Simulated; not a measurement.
**InO2 (doublet): RPA-PBE over a scan of the distance In1–O2, def2-SVP**

Aim: run InO2 (doublet) with these functionals over a scan of the distance In1–O2, and hold them against the top wave-function level at the same points.

Computed with an electronic-structure code, Gaussian basis. Level: def2-SVP, all electrons in the functionals, frozen cores in the correlation of double hybrids and RPA.

To be run: RPA-PBE, at 1.520 Å; 1.699 Å; 1.862 Å; 2.088 Å; 2.311 Å; 2.607 Å; 2.960 Å; 3.379 Å; 4.047 Å; 4.953 Å; 6.468 Å.

28 further runs of the same task are left out: 8 for a known fault of the program, 2 for a mislabelled method, 14 that didn't finish, 4 set aside as unsound or not needed.

## 1. What is computed

The geometry derives from a PBE0/def2-TZVP stationary point (not a proven minimum). One bond is set to the value named and the two fragments are kept rigid. No spin-orbit coupling is included. Elements past krypton take def2 core potentials.

3 atoms, charge 0, spin multiplicity 2.

Atoms are counted from 1 here; the program's logs count them from 0.

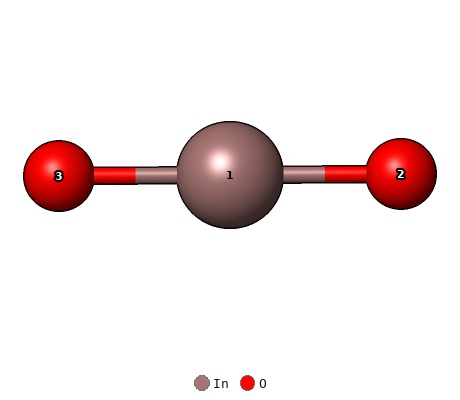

The geometry (indium brown, oxygen red); atoms are numbered from 1 in the order of the file.

No dispersion term is added.

The geometry shown and the zero of energy belong to the point 1.862 Å. The yardstick, UCCSD(T), and other wave-function levels (R restricted, U unrestricted, valence and pair active spaces) come from earlier runs.

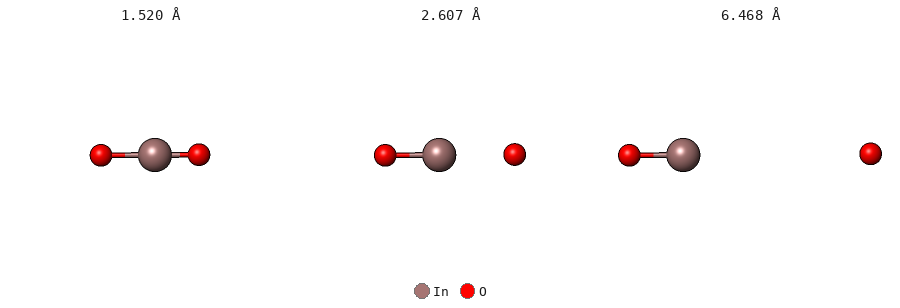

Three points of the scan; sticks are drawn by distance.

## 2. RPA-PBE, 1.520 Å

Contents of in.yaml:

```yaml
crystal:
  periodic: [false, false, false]
  atoms:
    - {symbol: In, position_ang: [0.000000, 0.000000, -0.114115]}
    - {symbol: O, position_ang: [0.000000, 0.000000, -1.634115]}
    - {symbol: O, position_ang: [0.000000, 0.000000, 1.748230]}
basis:
  gaussian: {orbitals: def2-SVP}
magnetization: {spin_polarized: true, initial_magnetization: 1}
hamiltonian: {xc: {name: PBE}}
correlation: {method: rpa, electrons: outside_noble_gas}
```

The run is started by

```
$ dft run in.yaml --threads 1 --pin off --events-out ev --progress --plain --max-ram 2393MiB
```

What it wrote:

```text
Functional definition: PBE
  name "PBE"
  cite "Perdew, Burke & Ernzerhof, Phys. Rev. Lett. 77, 3865 (1996) doi:10.1103/PhysRevLett.77.3865"
  parent pbe
  parameter kappa = 0.804
  parameter beta = 0.06672455060314922
  exchange = pbe_x(kappa = kappa, mu = beta*pi^2/3)
  correlation = pbe_c(beta = beta)
596 factors; integrals over basis functions are off by at most 2.4e-4 eV
mean field evaluation 1: about -9239.8423 eV, gradient 5.9e1 eV
mean field evaluation 2: about -9239.8281 eV, gradient 5.9e1 eV
mean field evaluation 4: about -9201.2120 eV, gradient 1.0e2 eV
mean field evaluation 8: about -9253.4634 eV, gradient 4.0e0 eV
mean field evaluation 16: about -9253.5277 eV, gradient 3.2e-3 eV
mean field evaluation 32: about -9253.5254 eV, gradient 3.6e-1 eV
mean field evaluation 64: about -9252.1188 eV, gradient 1.4e0 eV
mean field evaluation 96: about -9204.6493 eV, gradient 6.7e1 eV
mean field evaluation 128: about -9214.9696 eV, gradient 1.3e1 eV
mean field -9253.52770758 eV, -340.0608709874 hartree, gradient 3.5e-6 eV, S^2 0.757873; 6 other end points of the search recorded, 0 dependent functions left out
11 core orbitals not correlated, not the lowest: weight in the atoms' cores, before any rotation towards them, 0.489 or more for the frozen orbitals, at most 0.457 for the correlated occupied ones
reference -9209.99649921 eV, -338.4611285862 hartree; 8, 7 occupied and 35, 36 virtual orbitals, 596 factors
Total energy: -9227.14409573 eV, -339.0912911350 hartree
```

Run time: 8 s. Hardware: 1 thread of Intel Xeon Platinum 8375C at 2.90GHz, shared host.

From the report: ⟨S²⟩ of the determinant 0.758 (pure doublet: 0.75).

## 3. RPA-PBE, 1.699 Å

Contents of in.yaml:

```yaml
crystal:
  periodic: [false, false, false]
  atoms:
    - {symbol: In, position_ang: [0.000000, 0.000000, -0.054448]}
    - {symbol: O, position_ang: [0.000000, 0.000000, -1.753448]}
    - {symbol: O, position_ang: [0.000000, 0.000000, 1.807897]}
basis:
  gaussian: {orbitals: def2-SVP}
magnetization: {spin_polarized: true, initial_magnetization: 1}
hamiltonian: {xc: {name: PBE}}
correlation: {method: rpa, electrons: outside_noble_gas}
```

Same command.

What it wrote, shortened:

```text
Functional definition: PBE
  name "PBE"
  cite "Perdew, Burke & Ernzerhof, Phys. Rev. Lett. 77, 3865 (1996) doi:10.1103/PhysRevLett.77.3865"
  parent pbe
[...]
594 factors; integrals over basis functions are off by at most 2.4e-4 eV
[...]
mean field -9256.38979096 eV, -340.1660506113 hartree, gradient 2.1e-6 eV, S^2 0.763135; 6 other end points of the search recorded, 0 dependent functions left out
11 core orbitals not correlated, not the lowest: weight in the atoms' cores, before any rotation towards them, 0.505 or more for the frozen orbitals, at most 0.460 for the correlated occupied ones
reference -9212.24870793 eV, -338.5438957300 hartree; 8, 7 occupied and 35, 36 virtual orbitals, 594 factors
Total energy: -9230.47307609 eV, -339.2136289070 hartree
```

It took 7.5 s on 1 thread of Intel Xeon Platinum 8375C at 2.90GHz, shared host.

From the report: ⟨S²⟩ of the determinant 0.763 (pure doublet: 0.75).

## 4. RPA-PBE, 1.862 Å

Contents of in.yaml:

```yaml
crystal:
  periodic: [false, false, false]
  atoms:
    - {symbol: In, position_ang: [0.000000, 0.000000, 0.000000]}
    - {symbol: O, position_ang: [0.000000, 0.000000, -1.862345]}
    - {symbol: O, position_ang: [0.000000, 0.000000, 1.862345]}
basis:
  gaussian: {orbitals: def2-SVP}
magnetization: {spin_polarized: true, initial_magnetization: 1}
hamiltonian: {xc: {name: PBE}}
correlation: {method: rpa, electrons: outside_noble_gas}
```

Same command.

What it wrote, shortened:

```text
Functional definition: PBE
  name "PBE"
  cite "Perdew, Burke & Ernzerhof, Phys. Rev. Lett. 77, 3865 (1996) doi:10.1103/PhysRevLett.77.3865"
  parent pbe
[...]
591 factors; integrals over basis functions are off by at most 2.4e-4 eV
[...]
mean field -9257.11865819 eV, -340.1928359880 hartree, gradient 2.1e-7 eV, S^2 0.767322; 5 other end points of the search recorded, 0 dependent functions left out
11 core orbitals not correlated, not the lowest: weight in the atoms' cores, before any rotation towards them, 0.546 or more for the frozen orbitals, at most 0.432 for the correlated occupied ones
reference -9212.54892004 eV, -338.5549283216 hartree; 8, 7 occupied and 35, 36 virtual orbitals, 591 factors
Total energy: -9231.48538614 eV, -339.2508306152 hartree
```

It took 4.7 s on 1 thread of Intel Xeon Platinum 8375C at 2.90GHz, shared host.

From the report: ⟨S²⟩ of the determinant 0.767 (pure doublet: 0.75).

## 5. RPA-PBE, 2.088 Å

Contents of in.yaml:

```yaml
crystal:
  periodic: [false, false, false]
  atoms:
    - {symbol: In, position_ang: [0.000000, 0.000000, -0.075218]}
    - {symbol: O, position_ang: [0.000000, 0.000000, 2.012782]}
    - {symbol: O, position_ang: [0.000000, 0.000000, -1.937563]}
basis:
  gaussian: {orbitals: def2-SVP}
magnetization: {spin_polarized: true, initial_magnetization: 1}
hamiltonian: {xc: {name: PBE}}
correlation: {method: rpa, electrons: outside_noble_gas}
```

Launched as before.

What it wrote, shortened:

```text
Functional definition: PBE
  name "PBE"
  cite "Perdew, Burke & Ernzerhof, Phys. Rev. Lett. 77, 3865 (1996) doi:10.1103/PhysRevLett.77.3865"
  parent pbe
[...]
591 factors; integrals over basis functions are off by at most 2.4e-4 eV
[...]
mean field -9256.95263050 eV, -340.1867345829 hartree, gradient 9.8e-7 eV, S^2 0.767457; 10 other end points of the search recorded, 0 dependent functions left out
11 core orbitals not correlated, not the lowest: weight in the atoms' cores, before any rotation towards them, 0.577 or more for the frozen orbitals, at most 0.403 for the correlated occupied ones
reference -9212.42139870 eV, -338.5502419987 hartree; 8, 7 occupied and 35, 36 virtual orbitals, 591 factors
Total energy: -9231.51687809 eV, -339.2519879231 hartree
```

Run time: 9 s. Hardware: 1 thread of Intel Xeon Platinum 8375C at 2.90GHz, shared host.

From the report: ⟨S²⟩ of the determinant 0.767 (pure doublet: 0.75).

From 1.862 Å: -3.0 kJ/mol.

## 6. RPA-PBE, 2.311 Å

Contents of in.yaml:

```yaml
crystal:
  periodic: [false, false, false]
  atoms:
    - {symbol: In, position_ang: [0.000000, 0.000000, 0.149552]}
    - {symbol: O, position_ang: [0.000000, 0.000000, -2.161448]}
    - {symbol: O, position_ang: [0.000000, 0.000000, 2.011897]}
basis:
  gaussian: {orbitals: def2-SVP}
magnetization: {spin_polarized: true, initial_magnetization: 1}
hamiltonian: {xc: {name: PBE}}
correlation: {method: rpa, electrons: outside_noble_gas}
```

The command is unchanged.

What it wrote, shortened:

```text
Functional definition: PBE
  name "PBE"
  cite "Perdew, Burke & Ernzerhof, Phys. Rev. Lett. 77, 3865 (1996) doi:10.1103/PhysRevLett.77.3865"
  parent pbe
[...]
591 factors; integrals over basis functions are off by at most 2.4e-4 eV
[...]
mean field -9256.37565003 eV, -340.1655309418 hartree, gradient 1.4e-6 eV, S^2 0.770797; 9 other end points of the search recorded, 0 dependent functions left out
11 core orbitals not correlated, not the lowest: weight in the atoms' cores, before any rotation towards them, 0.593 or more for the frozen orbitals, at most 0.385 for the correlated occupied ones
reference -9212.57141689 eV, -338.5557550655 hartree; 8, 7 occupied and 35, 36 virtual orbitals, 591 factors
Total energy: -9231.02017972 eV, -339.2337345944 hartree
```

Wall time 10 s (1 thread of Intel Xeon Platinum 8375C at 2.90GHz, shared host).

From the report: ⟨S²⟩ of the determinant 0.771 (pure doublet: 0.75).

From 1.862 Å: +44.9 kJ/mol.

## 7. RPA-PBE, 2.607 Å

Contents of in.yaml:

```yaml
crystal:
  periodic: [false, false, false]
  atoms:
    - {symbol: In, position_ang: [0.000000, 0.000000, 0.248218]}
    - {symbol: O, position_ang: [0.000000, 0.000000, -2.358782]}
    - {symbol: O, position_ang: [0.000000, 0.000000, 2.110563]}
basis:
  gaussian: {orbitals: def2-SVP}
magnetization: {spin_polarized: true, initial_magnetization: 1}
hamiltonian: {xc: {name: PBE}}
correlation: {method: rpa, electrons: outside_noble_gas}
```

Launched as before.

What it wrote, shortened:

```text
Functional definition: PBE
  name "PBE"
  cite "Perdew, Burke & Ernzerhof, Phys. Rev. Lett. 77, 3865 (1996) doi:10.1103/PhysRevLett.77.3865"
  parent pbe
[...]
591 factors; integrals over basis functions are off by at most 2.9e-4 eV
[...]
mean field -9255.57231072 eV, -340.1360087669 hartree, gradient 4.2e-7 eV, S^2 0.861292; 10 other end points of the search recorded, 0 dependent functions left out
11 core orbitals not correlated, not the lowest: weight in the atoms' cores, before any rotation towards them, 0.606 or more for the frozen orbitals, at most 0.360 for the correlated occupied ones
reference -9212.40280125 eV, -338.5495585550 hartree; 8, 7 occupied and 35, 36 virtual orbitals, 591 factors
Total energy: -9230.35569711 eV, -339.2093153089 hartree
```

Wall time 10 s (1 thread of Intel Xeon Platinum 8375C at 2.90GHz, shared host).

From the report: ⟨S²⟩ of the determinant 0.861 (pure doublet: 0.75).

From 1.862 Å: +109.0 kJ/mol.

## 8. RPA-PBE, 2.960 Å

Contents of in.yaml:

```yaml
crystal:
  periodic: [false, false, false]
  atoms:
    - {symbol: In, position_ang: [0.000000, 0.000000, 0.365885]}
    - {symbol: O, position_ang: [0.000000, 0.000000, -2.594115]}
    - {symbol: O, position_ang: [0.000000, 0.000000, 2.228230]}
basis:
  gaussian: {orbitals: def2-SVP}
magnetization: {spin_polarized: true, initial_magnetization: 1}
hamiltonian: {xc: {name: PBE}}
correlation: {method: rpa, electrons: outside_noble_gas}
```

Same command.

What it wrote, shortened:

```text
Functional definition: PBE
  name "PBE"
  cite "Perdew, Burke & Ernzerhof, Phys. Rev. Lett. 77, 3865 (1996) doi:10.1103/PhysRevLett.77.3865"
  parent pbe
[...]
591 factors; integrals over basis functions are off by at most 3.2e-4 eV
[...]
mean field -9254.87237566 eV, -340.1102866277 hartree, gradient 1.4e-6 eV, S^2 1.218869; 8 other end points of the search recorded, 0 dependent functions left out
11 core orbitals not correlated, not the lowest: weight in the atoms' cores, before any rotation towards them, 0.605 or more for the frozen orbitals, at most 0.365 for the correlated occupied ones
reference -9212.78797949 eV, -338.5637135942 hartree; 8, 7 occupied and 35, 36 virtual orbitals, 591 factors
Total energy: -9229.76620261 eV, -339.1876517855 hartree
```

Wall time 14 s (1 thread of Intel Xeon Platinum 8375C at 2.90GHz, shared host).

From the report: ⟨S²⟩ of the determinant 1.219 (pure doublet: 0.75).

From 1.862 Å: +165.9 kJ/mol.

## 9. RPA-PBE, 3.379 Å

Contents of in.yaml:

```yaml
crystal:
  periodic: [false, false, false]
  atoms:
    - {symbol: In, position_ang: [0.000000, 0.000000, 0.505552]}
    - {symbol: O, position_ang: [0.000000, 0.000000, -2.873448]}
    - {symbol: O, position_ang: [0.000000, 0.000000, 2.367897]}
basis:
  gaussian: {orbitals: def2-SVP}
magnetization: {spin_polarized: true, initial_magnetization: 1}
hamiltonian: {xc: {name: PBE}}
correlation: {method: rpa, electrons: outside_noble_gas}
```

The command is unchanged.

What it wrote, shortened:

```text
Functional definition: PBE
  name "PBE"
  cite "Perdew, Burke & Ernzerhof, Phys. Rev. Lett. 77, 3865 (1996) doi:10.1103/PhysRevLett.77.3865"
  parent pbe
[...]
591 factors; integrals over basis functions are off by at most 2.6e-4 eV
[...]
mean field -9254.44617479 eV, -340.0946240346 hartree, gradient 8.7e-6 eV, S^2 1.504973; 17 other end points of the search recorded, 0 dependent functions left out
11 core orbitals not correlated, not the lowest: weight in the atoms' cores, before any rotation towards them, 0.611 or more for the frozen orbitals, at most 0.378 for the correlated occupied ones
reference -9213.35709136 eV, -338.5846280697 hartree; 8, 7 occupied and 35, 36 virtual orbitals, 591 factors
Total energy: -9229.48373705 eV, -339.1772713678 hartree
```

Wall time 19 s (1 thread of Intel Xeon Platinum 8375C at 2.90GHz, shared host).

From the report: ⟨S²⟩ of the determinant 1.505 (pure doublet: 0.75). The determinant is far from a pure spin state, so its energy mixes those of several spin states (harmless only where they are near-degenerate, as at dissociation).

From 1.862 Å: +193.1 kJ/mol.

## 10. RPA-PBE, 4.047 Å

Contents of in.yaml:

```yaml
crystal:
  periodic: [false, false, false]
  atoms:
    - {symbol: In, position_ang: [0.000000, 0.000000, 0.728218]}
    - {symbol: O, position_ang: [0.000000, 0.000000, -3.318782]}
    - {symbol: O, position_ang: [0.000000, 0.000000, 2.590563]}
basis:
  gaussian: {orbitals: def2-SVP}
magnetization: {spin_polarized: true, initial_magnetization: 1}
hamiltonian: {xc: {name: PBE}}
correlation: {method: rpa, electrons: outside_noble_gas}
```

The command is unchanged.

What it wrote, shortened:

```text
Functional definition: PBE
  name "PBE"
  cite "Perdew, Burke & Ernzerhof, Phys. Rev. Lett. 77, 3865 (1996) doi:10.1103/PhysRevLett.77.3865"
  parent pbe
[...]
591 factors; integrals over basis functions are off by at most 3.4e-4 eV
[...]
mean field -9254.18135620 eV, -340.0848921309 hartree, gradient 7.7e-8 eV, S^2 1.680968; 25 other end points of the search recorded, 0 dependent functions left out
11 core orbitals not correlated, not the lowest: weight in the atoms' cores, before any rotation towards them, 0.619 or more for the frozen orbitals, at most 0.370 for the correlated occupied ones
reference -9213.81532989 eV, -338.6014680250 hartree; 8, 7 occupied and 35, 36 virtual orbitals, 591 factors
Total energy: -9229.38751937 eV, -339.1737354333 hartree
```

Wall time 34 s (1 thread of Intel Xeon Platinum 8375C at 2.90GHz, shared host).

From the report: ⟨S²⟩ of the determinant 1.681 (pure doublet: 0.75). The determinant is far from a pure spin state, so its energy mixes those of several spin states (harmless only where they are near-degenerate, as at dissociation).

From 1.862 Å: +202.4 kJ/mol.

## 11. RPA-PBE, 4.953 Å

Contents of in.yaml:

```yaml
crystal:
  periodic: [false, false, false]
  atoms:
    - {symbol: In, position_ang: [0.000000, 0.000000, 1.030218]}
    - {symbol: O, position_ang: [0.000000, 0.000000, -3.922782]}
    - {symbol: O, position_ang: [0.000000, 0.000000, 2.892563]}
basis:
  gaussian: {orbitals: def2-SVP}
magnetization: {spin_polarized: true, initial_magnetization: 1}
hamiltonian: {xc: {name: PBE}}
correlation: {method: rpa, electrons: outside_noble_gas}
```

Launched as before.

What it wrote, shortened:

```text
Functional definition: PBE
  name "PBE"
  cite "Perdew, Burke & Ernzerhof, Phys. Rev. Lett. 77, 3865 (1996) doi:10.1103/PhysRevLett.77.3865"
  parent pbe
[...]
591 factors; integrals over basis functions are off by at most 5.0e-4 eV
[...]
mean field -9254.09943414 eV, -340.0818815506 hartree, gradient 2.1e-6 eV, S^2 1.757513; 18 other end points of the search recorded, 0 dependent functions left out
11 core orbitals not correlated, not the lowest: weight in the atoms' cores, before any rotation towards them, 0.626 or more for the frozen orbitals, at most 0.363 for the correlated occupied ones
reference -9214.29754460 eV, -338.6191890890 hartree; 8, 7 occupied and 35, 36 virtual orbitals, 591 factors
Total energy: -9229.48865768 eV, -339.1774521975 hartree
```

Wall time 31 s (1 thread of Intel Xeon Platinum 8375C at 2.90GHz, shared host).

From the report: ⟨S²⟩ of the determinant 1.758 (pure doublet: 0.75). The determinant is far from a pure spin state, so its energy mixes those of several spin states (harmless only where they are near-degenerate, as at dissociation).

From 1.862 Å: +192.7 kJ/mol.

## 12. RPA-PBE, 6.468 Å

Contents of in.yaml:

```yaml
crystal:
  periodic: [false, false, false]
  atoms:
    - {symbol: In, position_ang: [0.000000, 0.000000, -1.535218]}
    - {symbol: O, position_ang: [0.000000, 0.000000, 4.932782]}
    - {symbol: O, position_ang: [0.000000, 0.000000, -3.397563]}
basis:
  gaussian: {orbitals: def2-SVP}
magnetization: {spin_polarized: true, initial_magnetization: 1}
hamiltonian: {xc: {name: PBE}}
correlation: {method: rpa, electrons: outside_noble_gas}
```

The command is unchanged.

What it wrote, shortened:

```text
Functional definition: PBE
  name "PBE"
  cite "Perdew, Burke & Ernzerhof, Phys. Rev. Lett. 77, 3865 (1996) doi:10.1103/PhysRevLett.77.3865"
  parent pbe
[...]
591 factors; integrals over basis functions are off by at most 2.5e-4 eV
[...]
mean field -9254.07253207 eV, -340.0808929181 hartree, gradient 8.0e-10 eV, S^2 1.757578; 17 other end points of the search recorded, 0 dependent functions left out
11 core orbitals not correlated, not the lowest: weight in the atoms' cores, before any rotation towards them, 0.625 or more for the frozen orbitals, at most 0.365 for the correlated occupied ones
reference -9214.35771652 eV, -338.6214003661 hartree; 8, 7 occupied and 35, 36 virtual orbitals, 591 factors
Total energy: -9229.50854539 eV, -339.1781830575 hartree
```

Run time: 44 s. Hardware: 1 thread of Intel Xeon Platinum 8375C at 2.90GHz, shared host.

From the report: ⟨S²⟩ of the determinant 1.758 (pure doublet: 0.75). The determinant is far from a pure spin state, so its energy mixes those of several spin states (harmless only where they are near-degenerate, as at dissociation).

From 1.862 Å: +190.7 kJ/mol.

## 13. The comparison

No level is safe as a reference over these points; UCCSD(T) serves as a yardstick only. It comes from earlier runs at the same points. Energies in kJ/mol, counted from 1.862 Å; blanks weren't run or aren't comparable.

```
   level  1.520 Å  1.699 Å  1.862 Å  2.088 Å  2.311 Å  2.607 Å  2.960 Å  3.379 Å  4.047 Å  4.953 Å  6.468 Å
UCCSD(T)    360.8     68.3      0.0    -13.8     31.0    105.8    151.9    166.5    169.6    171.1    172.5
 RPA-PBE    418.9     97.7      0.0     -3.0     44.9    109.0    165.9    193.1    202.4    192.7    190.7
```

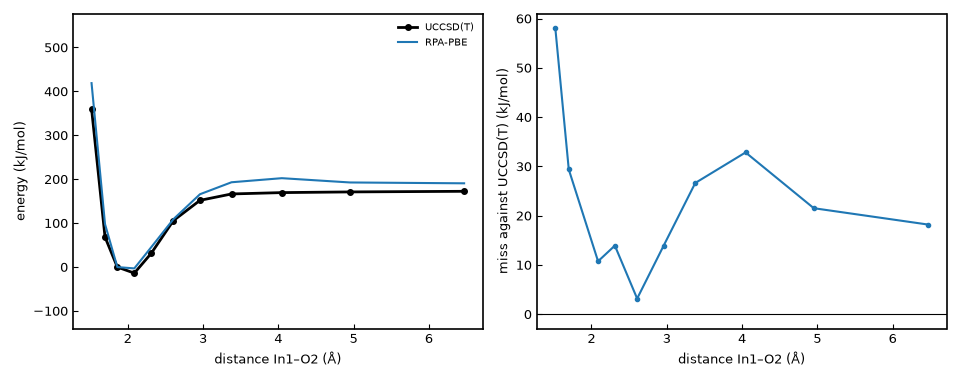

Left: the curves (the axis may cut off levels that run far away). Right: misses against UCCSD(T), in the same colours.

Largest miss and mean time a point (UCCSD(T) took 57 s a point; shared hosts):

```
  level  largest miss (kJ/mol)    where  time a point
RPA-PBE                  +58.1  1.520 Å          17 s
```

## 14. What came out

| quantity | value |
| --- | --- |
| span of the UCCSD(T) curve | 374.6 kJ/mol |
| largest miss, RPA-PBE | +58.1 kJ/mol (1.520 Å) |

What this shows: RPA-PBE strays by up to 58.1 kJ/mol, at 1.520 Å. RPA-PBE clearly breaks the spin symmetry at some points (⟨S²⟩ up to 1.01 above the pure value), so energy there is bought with a mixed spin. Functionals and the yardstick converge differently with the basis, so part of each miss in def2-SVP is the basis. The yardstick itself may be off where one determinant is a poor start.
